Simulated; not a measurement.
Consider BaAg2As2, space group I4/mmm.

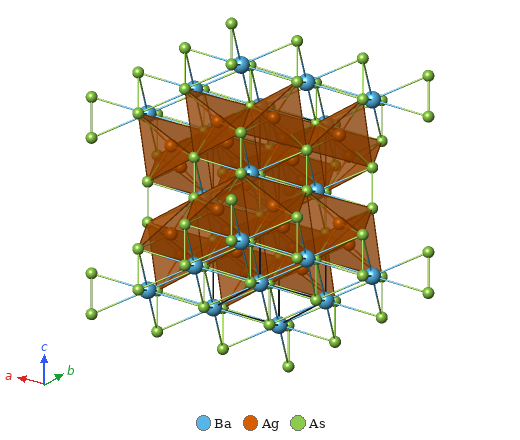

The structure (barium blue, silver orange, arsenic green). 2×2×1 conventional cells are drawn. Some periodic images of atoms are drawn too.

It takes space group I4/mmm (No. 139, tetragonal). The conventional cell has a = 4.603 Å, b = 4.603 Å, c = 10.867 Å, α = 90.00°, β = 90.00°, γ = 90.00°. Nearest to Ba lie 10 As at 3.49 to 4.18 Å and 8 Ag at 3.56 Å. Nearest to Ag lie 4 As at 2.72 Å and 4 Ag at 3.25 Å and 4 Ba at 3.56 Å. Nearest to As lie 1 As at 2.52 Å and 4 Ag at 2.72 Å and 5 Ba at 3.49 to 4.18 Å. Farther neighbours are not listed.

```
Ba Ag As
1.0
    -2.30125    2.30125    5.43360
     2.30125   -2.30125    5.43360
     2.30125    2.30125   -5.43360
Ba Ag As
1 2 2
Direct
  0.00000 0.00000 0.00000
  0.25000 0.75000 0.50000
  0.75000 0.25000 0.50000
  0.61580 0.61580 0.00000
  0.38420 0.38420 0.00000
```

Method: DFT, PBE, plane-wave PAW, default files, scalar-relativistic, ground state. Settings: cutoff 420 eV, 7×7×7 k-mesh, Fermi-Dirac occupations, smearing width 0.05 eV, k spacing 0.3 Å⁻¹, paw.

Q: Predict the electronic bands.

An even count of 78 valence electrons could fill 39 bands, but bands overlap in energy here, so the system is a metal. Of the bands kept, 2 cross the Fermi level on this path.

The electronic bands at the labelled points (eV, zero at the Fermi level; # counts the bands kept):

| point | #14 | #15 | #16 | #17 | #18 | #19 | #20 | #21 |
| --- | --- | --- | --- | --- | --- | --- | --- | --- |
| Γ | -2.23 | -2.23 | -1.05 | -1.05 | -0.03 | 1.18 | 1.81 | 2.87 |
| X | -3.14 | -3.01 | -2.53 | -2.15 | 0.30 | 2.58 | 2.62 | 4.22 |
| Y | -3.12 | -2.89 | -2.67 | -1.95 | 0.34 | 2.56 | 2.64 | 4.01 |
| S | -2.41 | -2.22 | -2.21 | 0.10 | 0.99 | 1.42 | 1.79 | 1.94 |
| Γ | -2.23 | -2.23 | -1.05 | -1.05 | -0.03 | 1.18 | 1.81 | 2.87 |
| Z | -2.51 | -1.73 | -0.93 | -0.15 | 0.65 | 0.65 | 1.22 | 3.02 |
| S1 | -2.41 | -2.22 | -2.21 | 0.10 | 0.99 | 1.42 | 1.79 | 1.94 |
| N | -3.79 | -2.16 | -1.19 | -0.17 | -0.16 | 1.42 | 2.36 | 2.54 |
| P | -3.08 | -3.08 | -2.36 | -2.36 | -0.26 | 3.63 | 3.63 | 3.83 |
| Y1 | -3.12 | -2.89 | -2.67 | -1.95 | 0.34 | 2.56 | 2.64 | 4.01 |
| Z | -2.51 | -1.73 | -0.93 | -0.15 | 0.65 | 0.65 | 1.22 | 3.02 |
| jump to X | -3.14 | -3.01 | -2.53 | -2.15 | 0.30 | 2.58 | 2.62 | 4.22 |
| P | -3.08 | -3.08 | -2.36 | -2.36 | -0.26 | 3.63 | 3.63 | 3.83 |

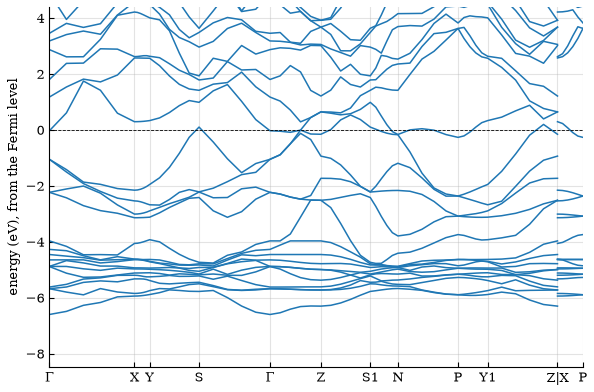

Electronic bands along the path.

The run (SCF and bands, PBE, BaAg2As2, 5 atoms, k-mesh 7×7×7, cutoff 420 eV) took 5.5 s on 4 threads of Arm Neoverse V2, shared host.

[Logs are printed without paths, hosts, clocks, repeated set-up lines and the standing remarks that a program may print on its own settings, such as how far it seeks lower states.]

[Hosts, paths, dates, database ids (printed as entryN), source tags and the programs' standing remarks are cut or masked in the printed files.]
